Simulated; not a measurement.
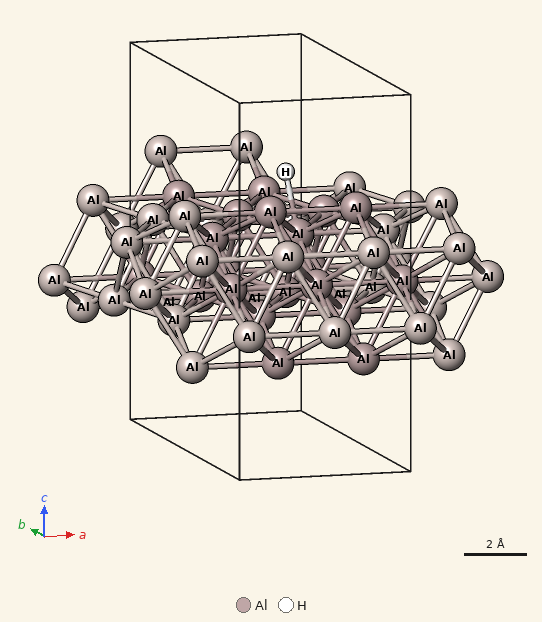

**Figure 1.** The input geometry (ball-and-stick view of the cell of the calculation, with the vacuum cut short, seen slightly off an axis; neighbours outside the cell are drawn fainter). An atom can appear more than once, as a periodic image.

Geometry relaxation of Al₁₈H (part 1 of 2)

Al₁₈H (slab, 19 atoms in the cell), computed with DFT PBE, scalar-relativistic, plane waves, PAW, PAW set soft_1, no spin polarisation.

The structure derives from a Materials Project entry. The input holds or restrains some coordinates. Forces given for the steps count only the free coordinates.

## Input file
```yaml
crystal:
  lattice:
    - [5.707086311, 0.0, 0.0]
    - [-1.4267715777, 9.7014842373, 0.0]
    - [0.0, 0.0, 20.2903703481]
  atoms:
    - { symbol: Al, position: [0.2662216041, 0.0648864163, 0.1971378507] }
    - { symbol: Al, position: [0.7662216041, 0.0648864163, 0.1971378507] }
    - { symbol: Al, position: [0.3354806058, 0.3419224231, 0.2462112388] }
    - { symbol: Al, position: [0.8354806058, 0.3419224231, 0.2462112388] }
    - { symbol: Al, position: [0.1493324061, 0.5973296244, 0.2560259164] }
    - { symbol: Al, position: [0.6493324061, 0.5973296244, 0.2560259164] }
    - { symbol: Al, position: [0.4631842064, 0.8527368258, 0.2658405941] }
    - { symbol: Al, position: [0.9631842064, 0.8527368258, 0.2658405941] }
    - { symbol: Al, position: [0.031977207, 0.1277109165, 0.3154271774] }
    - { symbol: Al, position: [0.531977207, 0.1277109165, 0.3154271774] }
    - { symbol: Al, position: [0.0997917582, 0.4042231291, 0.3707799915] }
    - { symbol: Al, position: [0.5997917582, 0.4042231291, 0.3707799915] }
    - { symbol: Al, position: [0.4144000518, 0.6596656508, 0.3785021759] }
    - { symbol: Al, position: [0.9144000518, 0.6596656508, 0.3785021759] }
    - { symbol: Al, position: [0.2263076905, 0.9110819252, 0.3874246333] }
    - { symbol: Al, position: [0.7263076905, 0.9110819252, 0.3874246333] }
    - { symbol: Al, position: [0.296242721, 0.1814071991, 0.4332286793] }
    - { symbol: Al, position: [0.796242721, 0.1814071991, 0.4332286793] }
    - { symbol: H, position: [0.546242721, 0.4314071991, 0.4708441027] }
basis:
  ecutwfc: 420
kpoints:
  mp_grid: { grid: [5, 3, 1] }
hamiltonian:
  xc: pbe
  pseudopotentials: { kind: paw, paw: { folder: soft_1 } }
scf:
  occupations: { method: gaussian, width: 0.1 }
output:
  forces: true
  eigenvalues: true
relax:
  adjacent_minimum: "off"
  f_tol: 0.025
  max_steps: 16
  constraints:
    - { sites: [0, 1, 2, 3, 4, 5, 6, 7, 8, 9, 10, 11, 12, 13, 14, 15, 16, 17] }
    - { sites: [18], fix: xy }
efield:
  axis: 3
  dipole_correction: true
  ramp_width: 0.04
```

Command:
```bash
dft run input.yaml --threads 2 --pin off --max-ram 6144MiB --backend cpu --events-out ev --progress --plain --runs-dir out
```

## Output
```
Engine: dft, aarch64-unknown-linux-gnu
Pseudopotentials: kind: paw
Pseudopotential: Al, paw, valence charge 3, recommended cutoff 420 eV (normal), [file]
Pseudopotential: H, paw, valence charge 1, recommended cutoff 420 eV (normal), [file]
Functional definition: PBE
  parameter kappa = 0.804
  parameter beta = 0.06672455060314922
  exchange = pbe_x(kappa = kappa, mu = beta*pi^2/3)
  correlation = pbe_c(beta = beta)
Crystal: 19 atoms, lattice volume = 1123.421 Å³
Basis set: ecut = 420 eV, 22011 PW (Γ), exchange–correlation on 80×144×288 points (8 copies of the dense FFT grid, shifted against one another)
Bands: 47, of which v1, the nominal top of the filled ones, is band 28 counted from 1 (27 counted from 0)
Symmetry: 1 space group operations
Space group: P1 (ITA 1), of the structure as read, at distance tolerance 1.0e-4 Å
k-points: 8 of 15 (time reversal used)
Non-local potential: Al, projectors of the file, l = 0: 2, l = 1: 2, l = 2: 1
Non-local potential: H, projectors of the file, l = 0: 2, l = 1: 1
PAW form: soft (Blöchl's): semilocal exchange-correlation on the pseudo side does not see the compensation charge
PAW one-centre angular grid: Al, 110 points (default); XC on 64 Gauss nodes
PAW one-centre angular grid: H, 110 points (default); XC on 64 Gauss nodes
Initial density: superposition of atomic densities (neutral atoms: chi_scale 0, normalization atom)
Initial wavefunctions: pseudopotential atomic-orbital guess
Functional: x = pbe(κ = 0.804, μ = 0.2195149727645171), c = pbe(β = 0.06672455060314922)
SCF iter   1: F=—  HF=-9686.498126 eV  |F-HF|=—  |Δ(HF+E_count)|=         —  Δρ=1.59e-2  dr2=1.34e1  ethr=3.10e-3  p=-0.000 e·Å  D=-3.41e-7 V/Å  ΔV_dip=0.00 eV  dr2_dipole=1.63e-1  V_vac-E_F(+/−)=6.19/6.19 eV  ⟨swp⟩=8.6  Hψ=2350  notcnv=0  defer=1
efield: sawtooth ramp at fractional position 0.8140 (placed from the atoms, in the widest stretch of the axis that holds none; the zero of the levels goes with the place), width 0.0400; the density the first Hamiltonian is built on has a dipole p = -0.000 e·Å; the dipole correction subtracts the counter field D = -3.41e-7 V/Å, which shifts the + side's vacuum level by +0.00 eV against the − side's; the planar-averaged density in the ramp window peaks in size at 3.7e-7 e/Å³
preconditioner: auto → LDOS  [metal: Δε(μ)=0.082 eV  Ē_g=6.106 eV  σ=0.100 eV  W_gap=0.43  n_scr=86 (ndim 8)  ℏωp=8.2 eV  f_vac=0.541  D(μ)=7.23/eV (n_scr^D=16)  β→1.0]
SCF iter   2: F=—  HF=-9684.137697 eV  |F-HF|=—  |Δ(HF+E_count)|=    2.36e0  Δρ=8.78e-3  dr2=4.02e0  ethr=3.10e-3  p=-0.116 e·Å  D=-1.87e-2 V/Å  ΔV_dip=0.38 eV  dr2_dipole=7.66e-3  V_vac-E_F(+/−)=4.03/3.65 eV  ⟨swp⟩=3.5  Hψ=853  notcnv=0  defer=84
SCF iter   3: F=—  HF=-9683.646942 eV  |F-HF|=—  |Δ(HF+E_count)|=   4.91e-1  Δρ=2.09e-3  dr2=1.23e-1  ethr=3.10e-3  p=-0.063 e·Å  D=-1.02e-2 V/Å  ΔV_dip=0.21 eV  dr2_dipole=6.17e-3  V_vac-E_F(+/−)=4.61/4.41 eV  ⟨swp⟩=3.1  Hψ=579  notcnv=0  defer=84
SCF iter   4: F=—  HF=-9683.632495 eV  |F-HF|=—  |Δ(HF+E_count)|=   1.44e-2  Δρ=6.93e-4  dr2=8.35e-3  ethr=2.23e-4  p=-0.077 e·Å  D=-1.23e-2 V/Å  ΔV_dip=0.25 eV  dr2_dipole=1.41e-4  V_vac-E_F(+/−)=4.45/4.20 eV  ⟨swp⟩=2.4  Hψ=677  notcnv=0  defer=82
SCF iter   5: F=—  HF=-9683.633200 eV  |F-HF|=—  |Δ(HF+E_count)|=   7.05e-4  Δρ=2.22e-4  dr2=1.16e-3  ethr=1.52e-5  p=-0.075 e·Å  D=-1.20e-2 V/Å  ΔV_dip=0.24 eV  dr2_dipole=4.42e-5  V_vac-E_F(+/−)=4.43/4.18 eV  ⟨swp⟩=2.0  Hψ=443  notcnv=0  defer=82
SCF iter   6: F=—  HF=-9683.633225 eV  |F-HF|=—  |Δ(HF+E_count)|=   2.51e-5  Δρ=5.51e-5  dr2=5.61e-5  ethr=2.11e-6  p=-0.075 e·Å  D=-1.21e-2 V/Å  ΔV_dip=0.25 eV  dr2_dipole=1.89e-6  V_vac-E_F(+/−)=4.42/4.18 eV  ⟨swp⟩=2.4  Hψ=482  notcnv=0  defer=82
SCF iter   7: F=-9683.633251 eV  HF=-9683.633251 eV  |F-HF|=3.10e-7  |Δ(HF+E_count)|=   2.61e-5  Δρ=1.34e-5  dr2=4.80e-6  ethr=2.84e-8  p=-0.075 e·Å  D=-1.21e-2 V/Å  ΔV_dip=0.24 eV  dr2_dipole=4.45e-8  V_vac-E_F(+/−)=4.42/4.18 eV  ⟨swp⟩=26.5  Hψ=3090  notcnv=0
SCF 1 converged in 7 iterations: F = -9683.633251 eV  dr2 = 4.80e-6
  greatest PAW one-centre occupation: 0.495 electrons in one spin orbital (limit 2), on the Al atom at site 0 (counted from 0), in its partial waves of l = 0
relax step   1: F+E_penalty+E_count = -9683.63325080 eV  Δ(F+E_penalty+E_count) = +0.000e0 eV  max|allowed force component| = 1.359e0 eV/Å  Δτ_max = 0.0000 Å  (7 SCF iters, dr2 threshold 1.56e-5 eV, accepted)
Initial density: handed on by an earlier stage of this run
Initial wavefunctions: those handed on with the density
iter 1 solved again at ethr=9.12e-5 eV; its pass at ethr=3.10e-3 eV (dr2=5.02e-2 eV) is discarded
SCF iter   1: F=—  HF=-9683.896028 eV  |F-HF|=—  |Δ(HF+E_count)|=         —  Δρ=1.95e-3  dr2=4.98e-2  ethr=9.12e-5  p=-0.075 e·Å  D=-1.21e-2 V/Å  ΔV_dip=0.24 eV  dr2_dipole=3.12e-4  V_vac-E_F(+/−)=4.43/4.18 eV  ⟨swp⟩=1.9  Hψ=1219  notcnv=0  defer=84
efield: sawtooth ramp at fractional position 0.8140 (handed on by an earlier solve), width 0.0400; the density the first Hamiltonian is built on has a dipole p = -0.075 e·Å; the dipole correction subtracts the counter field D = -1.21e-2 V/Å, which shifts the + side's vacuum level by +0.24 eV against the − side's; the planar-averaged density in the ramp window peaks in size at 2.8e-7 e/Å³
preconditioner: auto → LDOS  [metal: Δε(μ)=0.041 eV  Ē_g=5.928 eV  σ=0.100 eV  W_gap=0.22  n_scr=86 (ndim 8)  ℏωp=8.2 eV  f_vac=0.570  D(μ)=10.09/eV (n_scr^D=38)  β→1.0]
SCF iter   2: F=—  HF=-9683.881256 eV  |F-HF|=—  |Δ(HF+E_count)|=   1.48e-2  Δρ=4.18e-4  dr2=2.84e-3  ethr=9.06e-5  p=-0.050 e·Å  D=-8.11e-3 V/Å  ΔV_dip=0.16 eV  dr2_dipole=3.76e-6  V_vac-E_F(+/−)=4.34/4.18 eV  ⟨swp⟩=2.0  Hψ=475  notcnv=0  defer=84
SCF iter   3: F=—  HF=-9683.882255 eV  |F-HF|=—  |Δ(HF+E_count)|=   9.99e-4  Δρ=1.13e-4  dr2=3.35e-4  ethr=5.16e-6  p=-0.051 e·Å  D=-8.23e-3 V/Å  ΔV_dip=0.17 eV  dr2_dipole=5.87e-6  V_vac-E_F(+/−)=4.34/4.17 eV  ⟨swp⟩=2.0  Hψ=512  notcnv=0  defer=84
SCF iter   4: F=-9683.882308 eV  HF=-9683.882309 eV  |F-HF|=1.14e-6  |Δ(HF+E_count)|=   5.37e-5  Δρ=3.31e-5  dr2=2.17e-5  ethr=1.82e-7  p=-0.050 e·Å  D=-8.03e-3 V/Å  ΔV_dip=0.16 eV  dr2_dipole=6.39e-7  V_vac-E_F(+/−)=4.34/4.17 eV  ⟨swp⟩=21.2  Hψ=2821  notcnv=0
SCF 2 converged in 4 iterations: F = -9683.882308 eV  dr2 = 2.17e-5
relax step   2: F+E_penalty+E_count = -9683.88230786 eV  Δ(F+E_penalty+E_count) = -2.491e-1 eV  max|allowed force component| = 1.132e0 eV/Å  Δτ_max = 0.1950 Å  (4 SCF iters, dr2 threshold 1.00e-4 eV, accepted)
SCF iter   1: F=—  HF=-9684.056394 eV  |F-HF|=—  |Δ(HF+E_count)|=         —  Δρ=2.54e-3  dr2=7.31e-2  ethr=9.06e-4  p=-0.050 e·Å  D=-8.03e-3 V/Å  ΔV_dip=0.16 eV  dr2_dipole=1.05e-5  V_vac-E_F(+/−)=4.34/4.18 eV  ⟨swp⟩=2.2  Hψ=797  notcnv=0  defer=85
efield: sawtooth ramp at fractional position 0.8140 (handed on by an earlier solve), width 0.0400; the density the first Hamiltonian is built on has a dipole p = -0.050 e·Å; the dipole correction subtracts the counter field D = -8.03e-3 V/Å, which shifts the + side's vacuum level by +0.16 eV against the − side's; the planar-averaged density in the ramp window peaks in size at 2.9e-7 e/Å³
preconditioner: auto → LDOS  [metal: Δε(μ)=0.029 eV  Ē_g=5.942 eV  σ=0.100 eV  W_gap=0.16  n_scr=86 (ndim 8)  ℏωp=8.2 eV  f_vac=0.571  D(μ)=9.68/eV (n_scr^D=34)  β→1.0]
SCF iter   2: F=—  HF=-9684.034629 eV  |F-HF|=—  |Δ(HF+E_count)|=   2.18e-2  Δρ=5.68e-4  dr2=3.92e-3  ethr=1.33e-4  p=-0.030 e·Å  D=-4.87e-3 V/Å  ΔV_dip=0.10 eV  dr2_dipole=4.29e-6  V_vac-E_F(+/−)=4.27/4.18 eV  ⟨swp⟩=2.1  Hψ=651  notcnv=0  defer=85
SCF iter   3: F=—  HF=-9684.035398 eV  |F-HF|=—  |Δ(HF+E_count)|=   7.69e-4  Δρ=1.65e-4  dr2=5.20e-4  ethr=7.12e-6  p=-0.033 e·Å  D=-5.26e-3 V/Å  ΔV_dip=0.11 eV  dr2_dipole=1.66e-5  V_vac-E_F(+/−)=4.28/4.17 eV  ⟨swp⟩=2.1  Hψ=509  notcnv=0  defer=85
SCF iter   4: F=-9684.035435 eV  HF=-9684.035444 eV  |F-HF|=9.92e-6  |Δ(HF+E_count)|=   4.60e-5  Δρ=5.14e-5  dr2=3.91e-5  ethr=1.46e-7  p=-0.032 e·Å  D=-5.18e-3 V/Å  ΔV_dip=0.11 eV  dr2_dipole=1.28e-6  V_vac-E_F(+/−)=4.28/4.17 eV  ⟨swp⟩=21.1  Hψ=2923  notcnv=0
SCF 3 converged in 4 iterations: F = -9684.035435 eV  dr2 = 3.91e-5
relax step   3: F+E_penalty+E_count = -9684.03543452 eV  Δ(F+E_penalty+E_count) = -1.531e-1 eV  max|allowed force component| = 3.049e-1 eV/Å  Δτ_max = 0.1950 Å  (4 SCF iters, dr2 threshold 8.01e-5 eV, accepted)
SCF iter   1: F=—  HF=-9684.043094 eV  |F-HF|=—  |Δ(HF+E_count)|=         —  Δρ=8.74e-4  dr2=8.20e-3  ethr=1.10e-4  p=-0.032 e·Å  D=-5.18e-3 V/Å  ΔV_dip=0.11 eV  dr2_dipole=1.34e-5  V_vac-E_F(+/−)=4.28/4.18 eV  ⟨swp⟩=2.0  Hψ=776  notcnv=0  defer=41
efield: sawtooth ramp at fractional position 0.8140 (handed on by an earlier solve), width 0.0400; the density the first Hamiltonian is built on has a dipole p = -0.032 e·Å; the dipole correction subtracts the counter field D = -5.18e-3 V/Å, which shifts the + side's vacuum level by +0.11 eV against the − side's; the planar-averaged density in the ramp window peaks in size at 4.0e-7 e/Å³
preconditioner: auto → LDOS  [metal: Δε(μ)=0.030 eV  Ē_g=5.941 eV  σ=0.100 eV  W_gap=0.17  n_scr=86 (ndim 8)  ℏωp=8.2 eV  f_vac=0.572  D(μ)=9.58/eV (n_scr^D=30)  β→1.0]
SCF iter   2: F=—  HF=-9684.040797 eV  |F-HF|=—  |Δ(HF+E_count)|=   2.30e-3  Δρ=1.83e-4  dr2=4.42e-4  ethr=1.49e-5  p=-0.027 e·Å  D=-4.42e-3 V/Å  ΔV_dip=0.09 eV  dr2_dipole=3.46e-9  V_vac-E_F(+/−)=4.26/4.17 eV  ⟨swp⟩=2.1  Hψ=646  notcnv=0  defer=41
SCF iter   3: F=—  HF=-9684.040986 eV  |F-HF|=—  |Δ(HF+E_count)|=   1.89e-4  Δρ=4.77e-5  dr2=4.56e-5  ethr=8.03e-7  p=-0.028 e·Å  D=-4.58e-3 V/Å  ΔV_dip=0.09 eV  dr2_dipole=1.34e-6  V_vac-E_F(+/−)=4.27/4.17 eV  ⟨swp⟩=2.1  Hψ=510  notcnv=0  defer=41
SCF iter   4: F=-9684.040997 eV  HF=-9684.040996 eV  |F-HF|=7.28e-7  |Δ(HF+E_count)|=   9.62e-6  Δρ=1.41e-5  dr2=2.96e-6  ethr=1.23e-8  p=-0.028 e·Å  D=-4.57e-3 V/Å  ΔV_dip=0.09 eV  dr2_dipole=8.20e-8  V_vac-E_F(+/−)=4.27/4.17 eV  ⟨swp⟩=17.9  Hψ=2411  notcnv=0
SCF 4 converged in 4 iterations: F = -9684.040997 eV  dr2 = 2.96e-6
relax step   4: F+E_penalty+E_count = -9684.04099651 eV  Δ(F+E_penalty+E_count) = -5.562e-3 eV  max|allowed force component| = 1.203e-1 eV/Å  Δτ_max = 0.0560 Å  (4 SCF iters, dr2 threshold 6.74e-6 eV, accepted)
SCF iter   1: F=—  HF=-9684.041889 eV  |F-HF|=—  |Δ(HF+E_count)|=         —  Δρ=2.17e-4  dr2=4.76e-4  ethr=9.95e-6  p=-0.028 e·Å  D=-4.57e-3 V/Å  ΔV_dip=0.09 eV  dr2_dipole=1.11e-7  V_vac-E_F(+/−)=4.27/4.17 eV  ⟨swp⟩=2.0  Hψ=702  notcnv=0  defer=1
efield: sawtooth ramp at fractional position 0.8140 (handed on by an earlier solve), width 0.0400; the density the first Hamiltonian is built on has a dipole p = -0.028 e·Å; the dipole correction subtracts the counter field D = -4.57e-3 V/Å, which shifts the + side's vacuum level by +0.09 eV against the − side's; the planar-averaged density in the ramp window peaks in size at 3.9e-7 e/Å³
preconditioner: auto → LDOS  [metal: Δε(μ)=0.026 eV  Ē_g=5.937 eV  σ=0.100 eV  W_gap=0.14  n_scr=86 (ndim 8)  ℏωp=8.2 eV  f_vac=0.572  D(μ)=9.64/eV (n_scr^D=34)  β→1.0]
SCF iter   2: F=—  HF=-9684.041868 eV  |F-HF|=—  |Δ(HF+E_count)|=   2.11e-5  Δρ=4.48e-5  dr2=3.55e-5  ethr=8.65e-7  p=-0.030 e·Å  D=-4.76e-3 V/Å  ΔV_dip=0.10 eV  dr2_dipole=4.52e-8  V_vac-E_F(+/−)=4.27/4.17 eV  ⟨swp⟩=2.1  Hψ=650  notcnv=0  defer=2
SCF iter   3: F=—  HF=-9684.041877 eV  |F-HF|=—  |Δ(HF+E_count)|=   9.24e-6  Δρ=9.66e-6  dr2=2.25e-6  ethr=6.46e-8  p=-0.029 e·Å  D=-4.72e-3 V/Å  ΔV_dip=0.10 eV  dr2_dipole=3.10e-8  V_vac-E_F(+/−)=4.27/4.17 eV  ⟨swp⟩=2.1  Hψ=508  notcnv=0  defer=2
SCF iter   4: F=-9684.041879 eV  HF=-9684.041878 eV  |F-HF|=1.87e-7  |Δ(HF+E_count)|=   1.42e-6  Δρ=2.68e-6  dr2=1.15e-7  ethr=1.91e-9  p=-0.029 e·Å  D=-4.72e-3 V/Å  ΔV_dip=0.10 eV  dr2_dipole=5.16e-9  V_vac-E_F(+/−)=4.27/4.17 eV  ⟨swp⟩=13.6  Hψ=2053  notcnv=0
SCF 5 converged in 4 iterations: F = -9684.041879 eV  dr2 = 1.15e-7
relax step   5: F+E_penalty+E_count = -9684.04187850 eV  Δ(F+E_penalty+E_count) = -8.820e-4 eV  max|allowed force component| = 1.936e-3 eV/Å  Δτ_max = 0.0145 Å  (4 SCF iters, dr2 threshold 1.05e-6 eV, accepted)
iter 1 solved again at ethr=2.67e-10 eV; its pass at ethr=3.10e-3 eV (dr2=1.47e-7 eV) is discarded
SCF iter   1: F=—  HF=-9684.041798 eV  |F-HF|=—  |Δ(HF+E_count)|=         —  Δρ=2.94e-6  dr2=1.49e-7  ethr=2.67e-10  p=-0.029 e·Å  D=-4.72e-3 V/Å  ΔV_dip=0.10 eV  dr2_dipole=7.52e-9  V_vac-E_F(+/−)=4.27/4.17 eV  ⟨swp⟩=1.0  Hψ=944  notcnv=0
efield: sawtooth ramp at fractional position 0.8140 (handed on by an earlier solve), width 0.0400; the density the first Hamiltonian is built on has a dipole p = -0.029 e·Å; the dipole correction subtracts the counter field D = -4.72e-3 V/Å, which shifts the + side's vacuum level by +0.10 eV against the − side's; the planar-averaged density in the ramp window peaks in size at 3.8e-7 e/Å³
preconditioner: auto → LDOS  [metal: Δε(μ)=0.026 eV  Ē_g=5.937 eV  σ=0.100 eV  W_gap=0.15  n_scr=86 (ndim 8)  ℏωp=8.2 eV  f_vac=0.572  D(μ)=9.63/eV (n_scr^D=34)  β→1.0]
SCF iter   2: F=-9684.041879 eV  HF=-9684.041879 eV  |F-HF|=3.76e-8  |Δ(HF+E_count)|=   8.08e-5  Δρ=1.48e-6  dr2=3.61e-8  ethr=1.82e-10  p=-0.029 e·Å  D=-4.72e-3 V/Å  ΔV_dip=0.10 eV  dr2_dipole=4.15e-10  V_vac-E_F(+/−)=4.27/4.17 eV  ⟨swp⟩=4.8  Hψ=1563  notcnv=0
SCF 6 converged in 2 iterations: F = -9684.041879 eV  dr2 = 3.61e-8
relax step   6: F+E_penalty+E_count = -9684.04187854 eV  Δ(F+E_penalty+E_count) = -4.067e-8 eV  max|allowed force component| = 1.759e-3 eV/Å  Δτ_max = 0.0000 Å  (2 SCF iters, accepted)
```

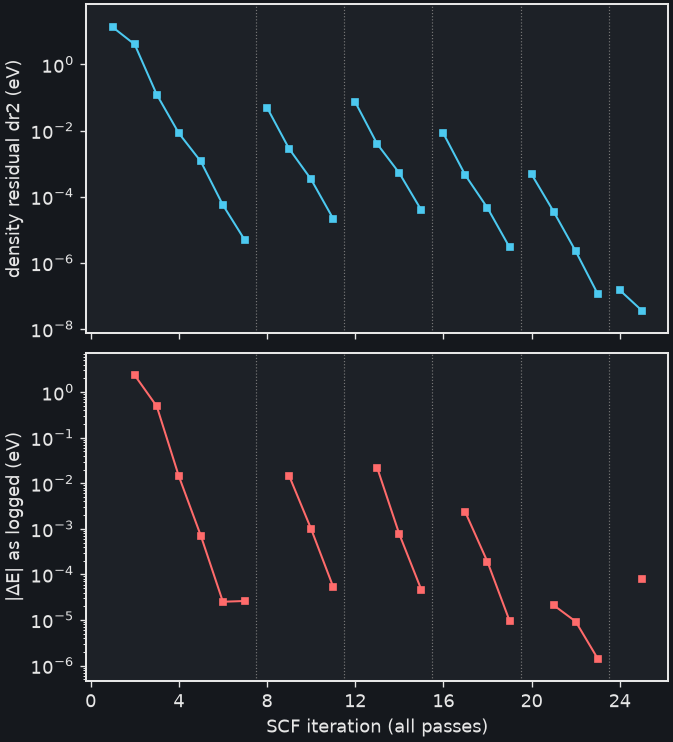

**Figure 2.** Convergence of the self-consistent field: density residual dr2 and size of the energy change against the SCF iteration. The dotted lines part the SCF passes of the relaxation: geometry steps, rejected trials and re-solves on a re-selected basis. The 6 passes take 2 to 7 iterations each, 25 in all.

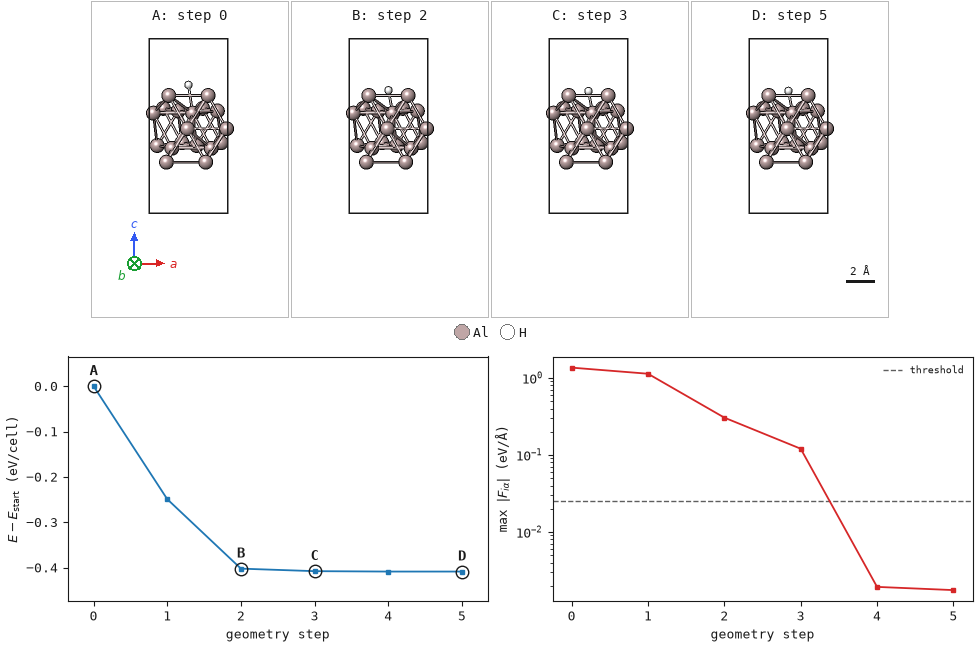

**Figure 3.** Frames of the restrained relaxation (ball-and-stick view of the cell of the calculation, with the vacuum cut short (origin shifted), along the b axis) above the curves, on which the letters mark them (the first geometry is step 0 here and step 1 in the log).

Cost: the PBE relaxation behind this (19 atoms in its input) took 4.1 min of wall time on 2 threads of Arm Neoverse N1, with a peak memory of 1.2 GiB. The host was shared with other jobs. The program was a development build.
